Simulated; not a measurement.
# A series of single points on Nb$_{2}$O$_{5}$

System: Nb$_{2}$O$_{5}$ (7 atoms in the cell).
Method: DFT PBE, scalar-relativistic, plane waves, PAW, PAW set soft_1, no spin polarisation.

The 9 runs differ only in the geometry, by a shift of atoms along one path in a fixed cell. The shift s is measured from run 5: Nb1 moves along the Cartesian direction (−0.04, 0.00, 1.00), and Nb2, O3, O4, O6 and O7 with it in fixed proportion. The structure derives from a Materials Project entry.

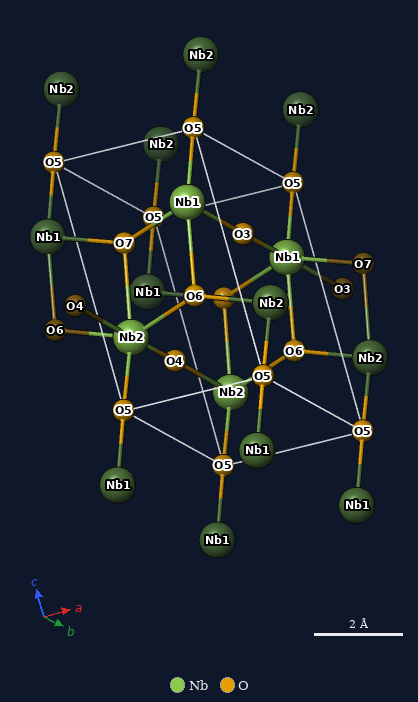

Figure 1. The structure of run 5 (ball-and-stick view of the reduced cell, seen at an oblique angle; neighbours outside the cell are drawn fainter; atoms are numbered from 1 in the order of the input).

### Input of run 5
```yaml
crystal:
  lattice:
    - [6.4872092579, -1.9221783285, 0.0107157237]
    - [6.4872092579, 1.9221783285, 0.0107157237]
    - [-0.0520718738, 0.0, 4.0283885796]
  atoms:
    - { symbol: Nb, position: [0.8536290393, 0.8536290393, 0.9322315101] }
    - { symbol: Nb, position: [0.1459092513, 0.1459092513, 0.0676063881] }
    - { symbol: O, position: [0.8524611784, 0.8524611784, 0.491188624] }
    - { symbol: O, position: [0.1477307408, 0.1477307408, 0.509066264] }
    - { symbol: O, position: [0.0005580232, 0.0005580232, -0.0066935004] }
    - { symbol: O, position: [0.6856308963, 0.6856308963, 0.0075700123] }
    - { symbol: O, position: [0.3163003135, 0.3163003135, 0.9998099269] }
basis:
  ecutwfc: 520.0
kpoints:
  mp_grid: { grid: [8, 8, 8] }
hamiltonian:
  xc: pbe
  pseudopotentials: { kind: paw, paw: { folder: soft_1 } }
scf:
  occupations: { method: gaussian, width: 0.05 }
output:
  forces: true
  stress: true
  eigenvalues: true
```

Command:
```bash
dft run input.yaml --threads 4 --pin off --max-ram 8192MiB --backend cpu --events-out ev --progress --plain --runs-dir out
```

Run 7 differs from it as follows:
```diff
-    - { symbol: Nb, position: [0.8536290393, 0.8536290393, 0.9322315101] }
-    - { symbol: Nb, position: [0.1459092513, 0.1459092513, 0.0676063881] }
-    - { symbol: O, position: [0.8524611784, 0.8524611784, 0.491188624] }
-    - { symbol: O, position: [0.1477307408, 0.1477307408, 0.509066264] }
+    - { symbol: Nb, position: [0.8534581059, 0.8534581059, 0.9522737215] }
+    - { symbol: Nb, position: [0.1460801847, 0.1460801847, 0.0475641768] }
+    - { symbol: O, position: [0.8511766004, 0.8511766004, 0.5090033957] }
+    - { symbol: O, position: [0.1490153188, 0.1490153188, 0.4912514923] }
-    - { symbol: O, position: [0.6856308963, 0.6856308963, 0.0075700123] }
-    - { symbol: O, position: [0.3163003135, 0.3163003135, 0.9998099269] }
+    - { symbol: O, position: [0.6847326475, 0.6847326475, -0.0086264224] }
+    - { symbol: O, position: [0.3171985623, 0.3171985623, 1.0160063616] }
```

### Results, with one run withheld

```csv
run,shift s of Nb1 (Å),"free energy per atom, from the lowest run given (meV)",pressure (GPa),gap on the mesh (eV),force along the path (eV/Å)
1,−0.2020,43.68,−2.05,2.26,3.223
2,−0.1616,27.22,−1.59,2.30,2.487
3,−0.1212,14.89,−1.14,2.33,1.793
4,−0.0404,1.57,−0.34,2.35,0.549
5,0.0000,0.00,−0.01,2.35,0.003
6,0.0404,1.44,0.25,2.35,−0.495
7,0.0808,?,?,?,?
8,0.1212,12.37,0.54,2.33,−1.376
9,0.1616,21.48,0.56,2.31,−1.776
```

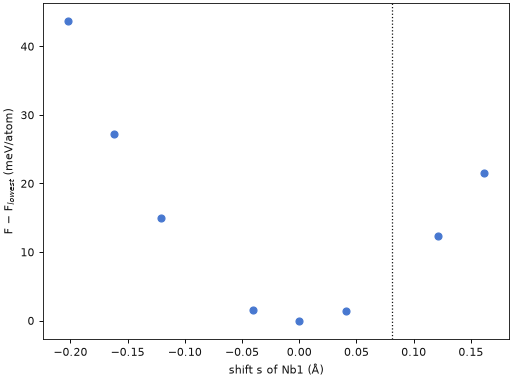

Figure 2. Free energy per atom of the runs given; the dotted line marks run 7.

What should run 7 give?

A cubic polynomial in the coordinate, fitted to the 8 runs given, misses them by at most 0.07 meV per atom. With x = s + 0.0253, it reads F = 0.58787 − 48.896 x + 984.14 x² − 671.52 x³ (meV per atom). At run 7 it gives 5.68 meV per atom, and the run itself gives 5.64. The slope of the fit gives a force −dF/ds of −0.961 eV/Å along the path (summed over the atoms that move), and the printed forces give −0.953 eV/Å. The fit has its minimum at s = 0.0002 Å. The gap on the mesh lies between 2.26 eV (run 1) and 2.35 eV (run 5); run 7 has 2.34 eV. These are gaps of this functional on this mesh, which can miss the band edges; they aren't the measured gap.

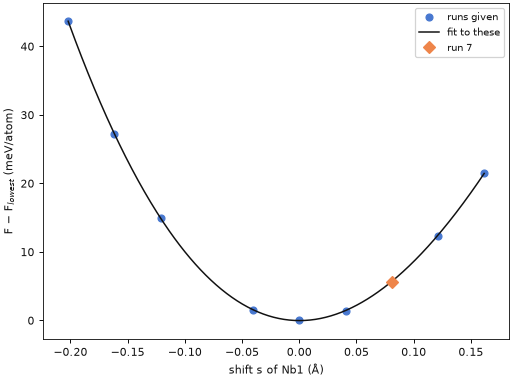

Figure 3. The fit and the withheld run.

### Output, shortened to warnings, some set-up lines, iterations and results (run 7)
```
Basis set: ecut = 520 eV, 2717 PW (Γ), exchange–correlation on 108×108×60 points (8 copies of the dense FFT grid, shifted against one another)
Symmetry: 2 space group operations
k-points: 150 of 512 (time reversal used)
Initial density: superposition of atomic densities (chi_scale 0.1, normalization cell, long waves kept (reshape's long-wave potential 0.03 eV rms))
[...]
SCF iter   1: F=—  HF=-11949.885316 eV  |F-HF|=—  |Δ(HF+E_count)|=         —  Δρ=9.64e-2  dr2=9.64e0  ethr=3.10e-3  ⟨swp⟩=6.0  Hψ=20886  notcnv=0
SCF iter   2: F=—  HF=-11948.239236 eV  |F-HF|=—  |Δ(HF+E_count)|=    1.65e0  Δρ=5.12e-2  dr2=1.34e0  ethr=3.10e-3  ⟨swp⟩=3.0  Hψ=11116  notcnv=0  defer=185
SCF iter   3: F=—  HF=-11948.083029 eV  |F-HF|=—  |Δ(HF+E_count)|=   1.56e-1  Δρ=2.30e-2  dr2=3.57e-1  ethr=2.40e-3  ⟨swp⟩=2.0  Hψ=8179  notcnv=0  defer=35
SCF iter   4: F=—  HF=-11948.105094 eV  |F-HF|=—  |Δ(HF+E_count)|=   2.21e-2  Δρ=1.38e-2  dr2=1.70e-1  ethr=6.38e-4  ⟨swp⟩=2.2  Hψ=8535  notcnv=0  defer=225
SCF iter   5: F=—  HF=-11948.083636 eV  |F-HF|=—  |Δ(HF+E_count)|=   2.15e-2  Δρ=2.58e-3  dr2=1.11e-2  ethr=3.03e-4  ⟨swp⟩=2.0  Hψ=7792  notcnv=0  defer=75
SCF iter   6: F=—  HF=-11948.089763 eV  |F-HF|=—  |Δ(HF+E_count)|=   6.13e-3  Δρ=1.58e-3  dr2=2.97e-3  ethr=1.99e-5  ⟨swp⟩=2.0  Hψ=7340  notcnv=0  defer=77
SCF iter   7: F=—  HF=-11948.090770 eV  |F-HF|=—  |Δ(HF+E_count)|=   1.01e-3  Δρ=8.58e-4  dr2=8.62e-4  ethr=5.31e-6  ⟨swp⟩=2.0  Hψ=7689  notcnv=0  defer=77
SCF iter   8: F=—  HF=-11948.090925 eV  |F-HF|=—  |Δ(HF+E_count)|=   1.56e-4  Δρ=2.62e-4  dr2=6.85e-5  ethr=1.54e-6  ⟨swp⟩=2.1  Hψ=7443  notcnv=0  defer=77
SCF iter   9: F=—  HF=-11948.090893 eV  |F-HF|=—  |Δ(HF+E_count)|=   3.20e-5  Δρ=9.61e-5  dr2=1.20e-5  ethr=1.22e-7  ⟨swp⟩=2.5  Hψ=8897  notcnv=0  defer=77
SCF iter  10: F=—  HF=-11948.090903 eV  |F-HF|=—  |Δ(HF+E_count)|=   1.01e-5  Δρ=7.60e-5  dr2=5.27e-6  ethr=2.14e-8  ⟨swp⟩=2.0  Hψ=7454  notcnv=0  defer=77
SCF iter  11: F=—  HF=-11948.090903 eV  |F-HF|=—  |Δ(HF+E_count)|=   7.85e-7  Δρ=1.31e-5  dr2=1.64e-7  ethr=9.42e-9  ⟨swp⟩=2.0  Hψ=7373  notcnv=0  defer=77
SCF iter  12: F=-11948.090903 eV  HF=-11948.090903 eV  |F-HF|=2.51e-8  |Δ(HF+E_count)|=   3.51e-7  Δρ=8.87e-6  dr2=7.04e-8  ethr=1.79e-10  ⟨swp⟩=7.5  Hψ=19048  notcnv=0
SCF 1 converged in 12 iterations: F = -11948.090903 eV  dr2 = 7.04e-8
SCF converged after 12 iterations
Free energy (F): -11948.090903 eV
Harris-Foulkes:  -11948.090903 eV  (|F-HF|=2.51e-8)
Internal energy: -11948.090903 eV  (E = F + TS)
E sigma→0 (E₀):  -11948.090903 eV
Fermi energy:    7.185136 eV
--- Per-component energies (eV) ---
  E_band       = -498.951350
  E_kinetic    = 1583.201271
  E_local      = -4675.303110  (includes V_loc(G=0)·N_el)
  E_nonlocal   = 441.135109
  E_hartree    = 1727.291064
  E_xc         = -687.834099
  E_vxc        = -855.389028  (∫ρ·V_xc dr)
  E_paw        = -6974.039859  (= ΣΔE_a)
  E_vpaw       = -447.178266  (= ΣTr[D̂ρ^β])
  E_aug_tail   = 0.001083  (compensation charges beyond the density's cutoff)
  E_ewald      = -3362.542361
  E_smearing   = -0.000000  (= −TS)
  E_closure    = 0.000000  (closes the sum)
  Σ components = -11948.090903   (vs F -11948.090903, Δ=0.00e0)
--- Forces (eV/Å), atoms counted from 1 ---
  atom   1  Nb     0.12969655     0.00000000    -0.34422959
  atom   2  Nb     0.03820223    -0.00000000     0.36235971
  atom   3  O      0.00724369     0.00000000    -0.07505342
  atom   4  O     -0.03141519    -0.00000000     0.07901447
  atom   5  O     -0.04020567    -0.00000000     0.12439502
  atom   6  O     -0.04445612     0.00000000    -0.01393997
  atom   7  O     -0.05907981     0.00000000    -0.13241803
  max |Σ_I F_I| component: 1.28e-4 eV/Å
--- Stress (GPa, compression-positive) ---
        2.176922       0.000000       0.068887
        0.000000       0.973642       0.000000
        0.068887       0.000000      -1.843699
  P = ⅓ Tr σ = 0.4356 GPa (4.356 kbar)
```

Time and hardware: 9 timed runs behind this (PBE single point; inputs of 7 atoms) took 14 to 15 s of wall time each (median 14 s), on 4 threads of Arm Neoverse V2. The hosts were shared, and the program was a development build.
